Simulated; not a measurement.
# Sr_Sc in Sc2Si2O7 (C2/m), charge 0

Wanted: the geometry of Sr_Sc at charge 0 in Sc2Si2O7 (C2/m), and the states that it brings. We take a cell of 88 host atoms with 1 Sc taken out and 1 Sr put in.

Calculated with an electronic-structure code; plane-wave PAW DFT, PBEsol; relaxation and single points of a defect supercell.

### 1. Set-up

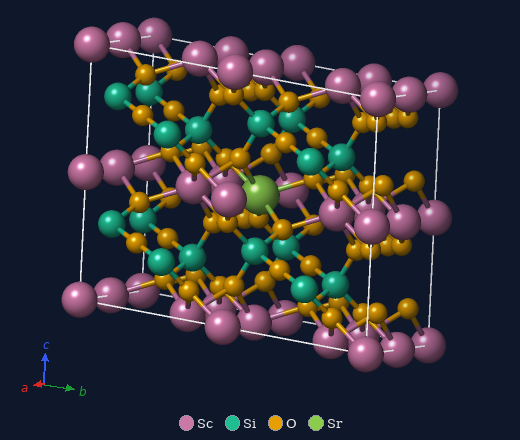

The starting structure, seen slightly off an axis (scandium pink, silicon teal, oxygen orange, strontium green). Bonds to atoms that aren't drawn are left out. Some periodic images of atoms are drawn too.

The cell holds 88 atoms: 15 Sc, 16 Si, 56 O and 1 Sr. Cell: a = 10.679 Å, b = 10.679 Å, c = 9.390 Å, α = 97.6°, β = 97.6°, γ = 105.3°. It derives from Sc2Si2O7 (space group C2/m). Nearest the centre at fractional (0.655, 0.345, 0.500): Sr56 at 0.00 Å, O5 at 2.07 Å, O83 at 2.07 Å, O65 at 2.09 Å, O55 at 2.09 Å, O52 at 2.17 Å, O62 at 2.17 Å, Sc57 at 3.23 Å.

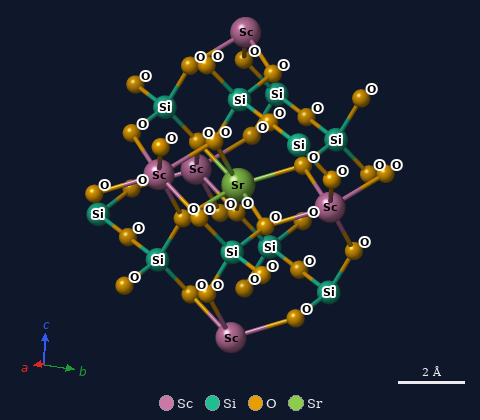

The atoms within 5 Å of the centre.

Screening for the image-charge correction: ε∞ = principal values (3.42, 3.63, 3.74), ε0 = principal values (9.15, 10.01, 12.25), computed on the host (DFPT, PBEsol).

The cell's shortest repeat is 9.4 Å.

The total moment is held at 1 μB.

### 2. Geometry, PBEsol

Each atom starts 0.08 Å or so off its site in a random direction: a symmetric start keeps its symmetry, and would miss off-centre moves and Jahn–Teller distortions. Forces are taken at the zone centre alone. The electron count is odd, so at least one spin is unpaired; this run locks the moment at 1 μB.

q0_M1.relax/input.yaml reads:

```yaml
crystal:
  lattice:
    - [6.47940647, -8.4892219, -0.00147621]
    - [6.47940647, 8.4892219, -0.00147621]
    - [-2.05694992, 0.0, 9.16228642]
  atoms:
    - { symbol: Sc, position: [0.15477578, 0.34522422, 0.0] }
    - { symbol: Sc, position: [0.34522422, 0.15477578, 0.0] }
    - { symbol: Si, position: [0.11304912, 0.11304912, 0.20363986] }
    - { symbol: Si, position: [0.38695088, 0.38695088, 0.29636014] }
    - { symbol: O, position: [0.46119842, 0.30237877, 0.39406996] }
    - { symbol: O, position: [0.19762123, 0.03880158, 0.10593004] }
    - { symbol: O, position: [0.03880158, 0.19762123, 0.10593004] }
    - { symbol: O, position: [0.30237877, 0.46119842, 0.39406996] }
    - { symbol: O, position: [0.0, 0.0, 0.25] }
    - { symbol: O, position: [0.30154538, 0.30154538, 0.13928552] }
    - { symbol: O, position: [0.19845462, 0.19845462, 0.36071448] }
    - { symbol: Sc, position: [0.15477578, 0.34522422, 0.5] }
    - { symbol: Sc, position: [0.34522422, 0.15477578, 0.5] }
    - { symbol: Si, position: [0.11304912, 0.11304912, 0.70363986] }
    - { symbol: Si, position: [0.38695088, 0.38695088, 0.79636014] }
    - { symbol: O, position: [0.46119842, 0.30237877, 0.89406996] }
    - { symbol: O, position: [0.19762123, 0.03880158, 0.60593004] }
    - { symbol: O, position: [0.03880158, 0.19762123, 0.60593004] }
    - { symbol: O, position: [0.30237877, 0.46119842, 0.89406996] }
    - { symbol: O, position: [0.0, 0.0, 0.75] }
    - { symbol: O, position: [0.30154538, 0.30154538, 0.63928552] }
    - { symbol: O, position: [0.19845462, 0.19845462, 0.86071448] }
    - { symbol: Sc, position: [0.15477578, 0.84522422, 0.0] }
    - { symbol: Sc, position: [0.34522422, 0.65477578, 0.0] }
    - { symbol: Si, position: [0.11304912, 0.61304912, 0.20363986] }
    - { symbol: Si, position: [0.38695088, 0.88695088, 0.29636014] }
    - { symbol: O, position: [0.46119842, 0.80237877, 0.39406996] }
    - { symbol: O, position: [0.19762123, 0.53880158, 0.10593004] }
    - { symbol: O, position: [0.03880158, 0.69762123, 0.10593004] }
    - { symbol: O, position: [0.30237877, 0.96119842, 0.39406996] }
    - { symbol: O, position: [0.0, 0.5, 0.25] }
    - { symbol: O, position: [0.30154538, 0.80154538, 0.13928552] }
    - { symbol: O, position: [0.19845462, 0.69845462, 0.36071448] }
    - { symbol: Sc, position: [0.15477578, 0.84522422, 0.5] }
    - { symbol: Sc, position: [0.34522422, 0.65477578, 0.5] }
    - { symbol: Si, position: [0.11304912, 0.61304912, 0.70363986] }
    - { symbol: Si, position: [0.38695088, 0.88695088, 0.79636014] }
    - { symbol: O, position: [0.46119842, 0.80237877, 0.89406996] }
    - { symbol: O, position: [0.19762123, 0.53880158, 0.60593004] }
    - { symbol: O, position: [0.03880158, 0.69762123, 0.60593004] }
    - { symbol: O, position: [0.30237877, 0.96119842, 0.89406996] }
    - { symbol: O, position: [0.0, 0.5, 0.75] }
    - { symbol: O, position: [0.30154538, 0.80154538, 0.63928552] }
    - { symbol: O, position: [0.19845462, 0.69845462, 0.86071448] }
    - { symbol: Sc, position: [0.65477578, 0.34522422, 0.0] }
    - { symbol: Sc, position: [0.84522422, 0.15477578, 0.0] }
    - { symbol: Si, position: [0.61304912, 0.11304912, 0.20363986] }
    - { symbol: Si, position: [0.88695088, 0.38695088, 0.29636014] }
    - { symbol: O, position: [0.96119842, 0.30237877, 0.39406996] }
    - { symbol: O, position: [0.69762123, 0.03880158, 0.10593004] }
    - { symbol: O, position: [0.53880158, 0.19762123, 0.10593004] }
    - { symbol: O, position: [0.80237877, 0.46119842, 0.39406996] }
    - { symbol: O, position: [0.5, 0.0, 0.25] }
    - { symbol: O, position: [0.80154538, 0.30154538, 0.13928552] }
    - { symbol: O, position: [0.69845462, 0.19845462, 0.36071448] }
    - { symbol: Sr, position: [0.65477578, 0.34522422, 0.5] }
    - { symbol: Sc, position: [0.84522422, 0.15477578, 0.5] }
    - { symbol: Si, position: [0.61304912, 0.11304912, 0.70363986] }
    - { symbol: Si, position: [0.88695088, 0.38695088, 0.79636014] }
    - { symbol: O, position: [0.96119842, 0.30237877, 0.89406996] }
    - { symbol: O, position: [0.69762123, 0.03880158, 0.60593004] }
    - { symbol: O, position: [0.53880158, 0.19762123, 0.60593004] }
    - { symbol: O, position: [0.80237877, 0.46119842, 0.89406996] }
    - { symbol: O, position: [0.5, 0.0, 0.75] }
    - { symbol: O, position: [0.80154538, 0.30154538, 0.63928552] }
    - { symbol: O, position: [0.69845462, 0.19845462, 0.86071448] }
    - { symbol: Sc, position: [0.65477578, 0.84522422, 0.0] }
    - { symbol: Sc, position: [0.84522422, 0.65477578, 0.0] }
    - { symbol: Si, position: [0.61304912, 0.61304912, 0.20363986] }
    - { symbol: Si, position: [0.88695088, 0.88695088, 0.29636014] }
    - { symbol: O, position: [0.96119842, 0.80237877, 0.39406996] }
    - { symbol: O, position: [0.69762123, 0.53880158, 0.10593004] }
    - { symbol: O, position: [0.53880158, 0.69762123, 0.10593004] }
    - { symbol: O, position: [0.80237877, 0.96119842, 0.39406996] }
    - { symbol: O, position: [0.5, 0.5, 0.25] }
    - { symbol: O, position: [0.80154538, 0.80154538, 0.13928552] }
    - { symbol: O, position: [0.69845462, 0.69845462, 0.36071448] }
    - { symbol: Sc, position: [0.65477578, 0.84522422, 0.5] }
    - { symbol: Sc, position: [0.84522422, 0.65477578, 0.5] }
    - { symbol: Si, position: [0.61304912, 0.61304912, 0.70363986] }
    - { symbol: Si, position: [0.88695088, 0.88695088, 0.79636014] }
    - { symbol: O, position: [0.96119842, 0.80237877, 0.89406996] }
    - { symbol: O, position: [0.69762123, 0.53880158, 0.60593004] }
    - { symbol: O, position: [0.53880158, 0.69762123, 0.60593004] }
    - { symbol: O, position: [0.80237877, 0.96119842, 0.89406996] }
    - { symbol: O, position: [0.5, 0.5, 0.75] }
    - { symbol: O, position: [0.80154538, 0.80154538, 0.63928552] }
    - { symbol: O, position: [0.69845462, 0.69845462, 0.86071448] }
  host:
    repeats: [2, 2, 2]
    atoms:
      - { symbol: Sc, position: [0.30955155, 0.69044845, 0.0] }
      - { symbol: Sc, position: [0.69044845, 0.30955155, 0.0] }
      # ... 9 more atoms of the perfect host
basis:
  ecutwfc: 420
  xc_grid: 2
hamiltonian:
  xc: pbesol
kpoints:
  mp_grid: { grid: [1, 1, 1] }
magnetization:
  spin_polarized: true
  initial_magnetization: 1
  spin_locking: { lock_magnetization: hard }
scf:
  occupations: { method: fixed }
  max_iter: 60
output:
  forces: true
  charged_corrections:
    epsilon: [[3.73, 0.0, 0.05], [0.0, 3.63, 0.0], [0.05, 0.0, 3.43]]
    static_epsilon: [[12.14, 0.0, -0.56], [0.0, 10.01, 0.0], [-0.56, 0.0, 9.26]]
    defect_position: [0.654838, 0.345162, 0.5]
relax:
  f_tol: 0.02
  max_steps: 80
  random_displacement: { amplitude: 0.08, seed: 6618 }
checkpoint:
  write: "../q0_M1.relax.run"
  compress: false
  write_wavefunctions: true
  write_every: 100000
```

On the command line:

```console
> dft run input.yaml --threads 4 --pin off --max-ram 6594MiB --backend cpu --events-out ev --progress --plain --runs-dir out
```

Numbers of over 12 decimals in the logs are rounded to 6 here.

What it wrote:

```text
[... repeated set-up lines and file paths are left out, and long positions are rounded to six places ...]
Engine: dft, aarch64-unknown-linux-gnu
Pseudopotentials: kind: paw
Pseudopotential: Sc, paw, valence charge 11, recommended cutoff 420 eV (normal), Sc.paw
Pseudopotential: Si, paw, valence charge 4, recommended cutoff 420 eV (normal), Si.paw
Pseudopotential: O, paw, valence charge 6, recommended cutoff 420 eV (normal), O.paw
Pseudopotential: Sr, paw, valence charge 10, recommended cutoff 420 eV (normal), Sr.paw
Functional definition: PBEsol
  exchange = pbesol_x
  correlation = pbesol_c
Crystal: 88 atoms, lattice volume = 1007.894 Å³
Basis set: ecut = 420 eV, 19713 PW (Γ), exchange–correlation on 144×144×128 points (8 copies of the dense FFT grid, shifted against one another)
Bands: 376, of which v1, the nominal top of the filled ones, is band 288 counted from 1 (287 counted from 0)
Symmetry: 1 space group operations
k-points: 1
Non-local potential: Sc, projectors of the file, l = 0: 3, l = 1: 2, l = 2: 3, l = 3: 1
Non-local potential: Si, projectors of the file, l = 0: 2, l = 1: 2, l = 2: 2
Non-local potential: O, projectors of the file, l = 0: 2, l = 1: 2, l = 2: 1
Non-local potential: Sr, projectors of the file, l = 0: 3, l = 1: 2, l = 2: 2
PAW form: soft (Blöchl's): semilocal exchange-correlation on the pseudo side does not see the compensation charge
PAW frozen core: Sc, regenerated for the run's functional, and the local potential with it (the file was generated under x = pbe(κ = 0.804, μ = 0.219515), c = pbe(β = 0.066725))
PAW frozen core: Si, regenerated for the run's functional, and the local potential with it (the file was generated under x = pbe(κ = 0.804, μ = 0.219515), c = pbe(β = 0.066725))
PAW frozen core: O, regenerated for the run's functional, and the local potential with it (the file was generated under x = pbe(κ = 0.804, μ = 0.219515), c = pbe(β = 0.066725))
PAW frozen core: Sr, regenerated for the run's functional, and the local potential with it (the file was generated under x = pbe(κ = 0.804, μ = 0.219515), c = pbe(β = 0.066725))
PAW one-centre angular grid: Sc, 590 points (default); XC on 64 Gauss nodes
PAW one-centre angular grid: Si, 110 points (default); XC on 64 Gauss nodes
PAW one-centre angular grid: O, 110 points (default); XC on 64 Gauss nodes
PAW one-centre angular grid: Sr, 110 points (default); XC on 64 Gauss nodes
Initial density: superposition of atomic densities (chi_scale 0.1, normalization cell, long waves kept (reshape's long-wave potential 0.11 eV rms))
Starting moments: Σ|m| = 1 μB on 88 of 88 sites
Initial wavefunctions: pseudopotential atomic-orbital guess
Functional: x = pbesol(κ = 0.804, μ = 0.123457), c = pbesol(β = 0.046)
SCF iter   1: F=—  HF=-76676.269892 eV  |F-HF|=—  |Δ(HF+E_count)|=         —  Δρ=4.47e-2 (↑4.32e-2 ↓4.47e-2)  dr2=1.15e2  dr2_m=3.34e-1  M=1.000 μB ∫|m|=1.045 μB  β_m=0.30  ethr=3.10e-3  ⟨swp⟩=5.0  Hψ=2708  notcnv=0  defer=156
preconditioner: auto → Resta (q_TF=auto, 2.485 Å⁻¹)  ε∞=5.4  [insulator: Δε(μ)=0.037 eV  Ē_g=11.839 eV  n_scr=262 (ndim 8)  ℏωp=24.9 eV  f_vac=0.000  ε∞_Penn≈5.4]
spin=Collinear: Resta preconditioning applied to the charge; magnetization (m = ρ↑ − ρ↓) channel mixes plain (no charge-response kernel on spin).
SCF iter   2: F=—  HF=-76655.780294 eV  |F-HF|=—  |Δ(HF+E_count)|=    2.05e1  Δρ=2.96e-2 (↑2.78e-2 ↓2.96e-2)  dr2=5.44e1  dr2_m=2.35e-1  M=1.000 μB ∫|m|=1.072 μB  β_m=0.53  ethr=3.10e-3  ⟨swp⟩=2.0  Hψ=1232  notcnv=0  defer=168
SCF iter   3: F=—  HF=-76644.156574 eV  |F-HF|=—  |Δ(HF+E_count)|=    1.16e1  Δρ=2.96e-2 (↑1.45e-2 ↓2.96e-2)  dr2=2.03e1  dr2_m=8.79e-1  M=1.000 μB ∫|m|=1.177 μB  β_m=0.47  ethr=3.10e-3  ⟨swp⟩=3.5  Hψ=1923  notcnv=0  defer=171
SCF iter   4: F=—  HF=-76641.057021 eV  |F-HF|=—  |Δ(HF+E_count)|=    3.10e0  Δρ=1.37e-2 (↑6.35e-3 ↓1.37e-2)  dr2=3.39e0  dr2_m=3.03e-1  M=1.000 μB ∫|m|=1.170 μB  β_m=0.56  ethr=3.10e-3  ⟨swp⟩=2.0  Hψ=1227  notcnv=0  defer=171
SCF iter   5: F=—  HF=-76640.860991 eV  |F-HF|=—  |Δ(HF+E_count)|=   1.96e-1  Δρ=1.50e-2 (↑5.11e-3 ↓1.50e-2)  dr2=4.36e0  dr2_m=4.12e-1  M=1.000 μB ∫|m|=1.160 μB  β_m=0.52  ethr=5.90e-4  ⟨swp⟩=2.5  Hψ=1223  notcnv=0  defer=171
SCF iter   6: F=—  HF=-76640.738482 eV  |F-HF|=—  |Δ(HF+E_count)|=   1.23e-1  Δρ=8.23e-3 (↑2.01e-3 ↓8.23e-3)  dr2=1.12e0  dr2_m=1.50e-1  M=1.000 μB ∫|m|=1.147 μB  β_m=0.55  ethr=5.90e-4  ⟨swp⟩=2.0  Hψ=949  notcnv=0  defer=171
SCF iter   7: F=—  HF=-76640.845012 eV  |F-HF|=—  |Δ(HF+E_count)|=   1.07e-1  Δρ=1.21e-2 (↑1.97e-3 ↓1.21e-2)  dr2=2.20e0  dr2_m=2.84e-1  M=1.000 μB ∫|m|=1.162 μB  β_m=0.40  ethr=1.95e-4  ⟨swp⟩=2.5  Hψ=967  notcnv=0  defer=172
SCF iter   8: F=—  HF=-76640.719196 eV  |F-HF|=—  |Δ(HF+E_count)|=   1.26e-1  Δρ=5.40e-3 (↑1.19e-3 ↓5.40e-3)  dr2=4.85e-1  dr2_m=5.81e-2  M=1.000 μB ∫|m|=1.134 μB  β_m=0.36  ethr=1.95e-4  ⟨swp⟩=2.0  Hψ=1121  notcnv=0  defer=171
SCF iter   9: F=—  HF=-76640.691790 eV  |F-HF|=—  |Δ(HF+E_count)|=   2.74e-2  Δρ=2.95e-3 (↑7.93e-4 ↓2.95e-3)  dr2=1.41e-1  dr2_m=2.32e-2  M=1.000 μB ∫|m|=1.127 μB  β_m=0.49  ethr=8.44e-5  ⟨swp⟩=2.0  Hψ=609  notcnv=0  defer=168
[...]
relax step   1: F+E_penalty+E_count = -76640.69277641 eV  Δ(F+E_penalty+E_count) = +0.000e0 eV  max|allowed force component| = 7.418e0 eV/Å  Δτ_max = 0.0000 Å  (20 SCF iters, dr2 threshold 1.00e-5 eV, accepted)
[...]
relax step   2: F+E_penalty+E_count = -76647.79167083 eV  Δ(F+E_penalty+E_count) = -7.099e0 eV  max|allowed force component| = 4.347e0 eV/Å  Δτ_max = 0.1948 Å  (11 SCF iters, dr2 threshold 1.00e-4 eV, accepted)
relax step   3: F+E_penalty+E_count = -76651.09551797 eV  Δ(F+E_penalty+E_count) = -3.304e0 eV  max|allowed force component| = 8.849e-1 eV/Å  Δτ_max = 0.1992 Å  (14 SCF iters, dr2 threshold 1.00e-4 eV, accepted)
relax step   4: F+E_penalty+E_count = -76651.44196278 eV  Δ(F+E_penalty+E_count) = -3.464e-1 eV  max|allowed force component| = 3.665e-1 eV/Å  Δτ_max = 0.2000 Å  (13 SCF iters, dr2 threshold 4.89e-5 eV, accepted)
relax step   5: F+E_penalty+E_count = -76651.55912358 eV  Δ(F+E_penalty+E_count) = -1.172e-1 eV  max|allowed force component| = 7.514e-1 eV/Å  Δτ_max = 0.2000 Å  (15 SCF iters, dr2 threshold 8.39e-6 eV, accepted)
relax step   6: F+E_penalty+E_count = -76651.59883991 eV  Δ(F+E_penalty+E_count) = -3.972e-2 eV  max|allowed force component| = 2.273e-1 eV/Å  Δτ_max = 0.0486 Å  (10 SCF iters, dr2 threshold 9.68e-5 eV, accepted)
relax step   7: F+E_penalty+E_count = -76651.61057341 eV  Δ(F+E_penalty+E_count) = -1.173e-2 eV  max|allowed force component| = 8.610e-2 eV/Å  Δτ_max = 0.0248 Å  (12 SCF iters, dr2 threshold 4.72e-6 eV, accepted)
relax step   8: F+E_penalty+E_count = -76651.61273893 eV  Δ(F+E_penalty+E_count) = -2.166e-3 eV  max|allowed force component| = 2.355e-2 eV/Å  Δτ_max = 0.0120 Å  (11 SCF iters, dr2 threshold 6.78e-7 eV, accepted)
[...]
relax step   9: F+E_penalty+E_count = -76651.61305558 eV  Δ(F+E_penalty+E_count) = -3.166e-4 eV  max|allowed force component| = 1.269e-2 eV/Å  Δτ_max = 0.0049 Å  (11 SCF iters, accepted)
NSCF: frozen V_eff on 1 k-points
the band table was solved once a step of the walk had ended and its energy, with any forces and stress, was formed, with the checks that follow a solve (3278 applications of the Hamiltonian). They found nothing against the state; [...]
SCF converged after 11 iterations
Stability checked in part: among states of this total moment the steps that led to this state did not find it unstable. No probe was made; neither looks for a lower state of another moment (fixed_total_moment; see scf.lower_state_search)
Magnetization: 1.0000 μB (288.0000 up, 287.0000 down)
Absolute magnetization: 1.1369 μB (∫|ρ↑−ρ↓|, with the PAW one-centre terms)
Spin contamination: 0.0009 ħ² per cell (⟨S²⟩ above its minimum at these occupations)
Per-site moments (μB) at R_I (Å): [(-0.000528762, 0.840554), (-0.00053775, 0.852584), (-0.000439491, 0.665971), [... 85 left out ...]
Free energy (F): -76651.613056 eV
Harris-Foulkes:  -76651.613056 eV  (|F-HF|=6.26e-10)
Internal energy: -76651.613056 eV  (E = F + TS)
E sigma→0 (E₀):  -76651.613056 eV
Fermi energy:    6.246229 (↑ 6.183206, ↓ 6.246229) eV
--- Per-component energies (eV) ---
  E_band       = -3135.157112
  E_kinetic    = 14843.441999
  E_local      = -35771.054140  (includes V_loc(G=0)·N_el)
  E_nonlocal   = 4485.719124
  E_hartree    = 12647.571432
  E_xc         = -6746.286416
  E_vxc        = -8167.457912  (∫ρ·V_xc dr)
  E_paw        = -33150.428081  (= ΣΔE_a)
  E_vpaw       = -3821.090636  (= ΣTr[D̂ρ^β])
  E_aug_tail   = 0.141456  (compensation charges beyond the density's cutoff)
  E_ewald      = -32965.269246
  E_core_change = 4.550816  (= ΣΔE_core)
  E_smearing   = -0.000000  (= −TS)
  E_closure    = 0.000000  (closes the sum)
  Σ components = -76651.613056   (vs F -76651.613056, Δ=0.00e0)
--- Forces (eV/Å), atoms counted from 1 ---
  atom   1  Sc     0.00116606    -0.00682657     0.00017322
  atom   2  Sc     0.00071488     0.00338302     0.00285010
  [... 2 atoms left out ...]
  atom   5  O      0.00114836     0.00066633    -0.00078922
  [... 42 atoms left out ...]
  atom  48  Si    -0.00012888     0.00450522     0.00266615
  [... 3 atoms left out ...]
  atom  52  O     -0.00042857    -0.00364473     0.00066580
  [... 2 atoms left out ...]
  atom  55  O     -0.00067445    -0.00155148    -0.00264344
  atom  56  Sr    -0.00170496     0.00179432    -0.00067998
  atom  57  Sc    -0.00209227    -0.01214472     0.00046485
  atom  58  Si    -0.00047303     0.00421194    -0.00492314
  [... 3 atoms left out ...]
  atom  62  O      0.00110127    -0.00371377    -0.00201563
  [... 2 atoms left out ...]
  atom  65  O     -0.00070005     0.00012730     0.00187685
  [... 17 atoms left out ...]
  atom  83  O      0.00187926    -0.00138297     0.00056260
  [... 5 atoms left out ...]
  max |Σ_I F_I| component: 2.14e-5 eV/Å
--- Band table (eV) ---
  k-point 0 ↑: bands = ["-41.0549", "-41.0042", "-41.0034", "-41.0013", [... 368 left out ...] "14.9889", "15.0339", "15.1495", "15.2813"]
  k-point 0 ↓: bands = ["-41.0558", "-41.0049", "-41.0041", "-41.0018", [... 368 left out ...] "14.9971", "15.0418", "15.1568", "15.2910"]
--- Relaxed structure (9 steps of the walk, 9 accepted, 0 SCFs on fresh bases) ---
  F+E_penalty+E_count = -76651.61305558 eV   max|allowed force component| = 1.269e-2 eV/Å
  atoms:
    - { symbol: Sc, position: [0.153140, 0.347447, -0.007146] }
    - { symbol: Sc, position: [0.344577, 0.155729, -0.001785] }
    [... 2 atoms left out ...]
    - { symbol: O, position: [0.424768, 0.270463, 0.370434] }
    [... 42 atoms left out ...]
    - { symbol: Si, position: [0.892341, 0.390673, 0.293140] }
    [... 3 atoms left out ...]
    - { symbol: O, position: [0.823035, 0.482086, 0.387567] }
    [... 2 atoms left out ...]
    - { symbol: O, position: [0.700870, 0.192202, 0.355007] }
    - { symbol: Sr, position: [0.638557, 0.360205, 0.499921] }
    - { symbol: Sc, position: [0.841193, 0.157417, 0.499778] }
    - { symbol: Si, position: [0.607911, 0.106255, 0.706460] }
    [... 3 atoms left out ...]
    - { symbol: O, position: [0.516533, 0.175601, 0.612061] }
    [... 2 atoms left out ...]
    - { symbol: O, position: [0.806523, 0.297722, 0.644655] }
    [... 17 atoms left out ...]
    - { symbol: O, position: [0.728213, 0.574169, 0.629214] }
    [... 5 atoms left out ...]
```

Elapsed: 3.4 min, on 4 threads of Arm Neoverse V2, shared host; peak memory 2.4 GiB.

(Part 1 of 2 ends here.)

[Logs are printed without paths, hosts, clocks, repeated set-up lines and the standing remarks that a program may print on its own settings, such as how far it seeks lower states.]

[Hosts, paths, dates, database ids (printed as entryN), source tags and the programs' standing remarks are cut or masked in the printed files.]

[A defect's name tells the site on which it was built; relaxed atoms can leave that site.]

[For some hosts the program warned that the k-mesh of the response run may be too coarse for force constants and the static dielectric constant; such warnings are not shown here.]
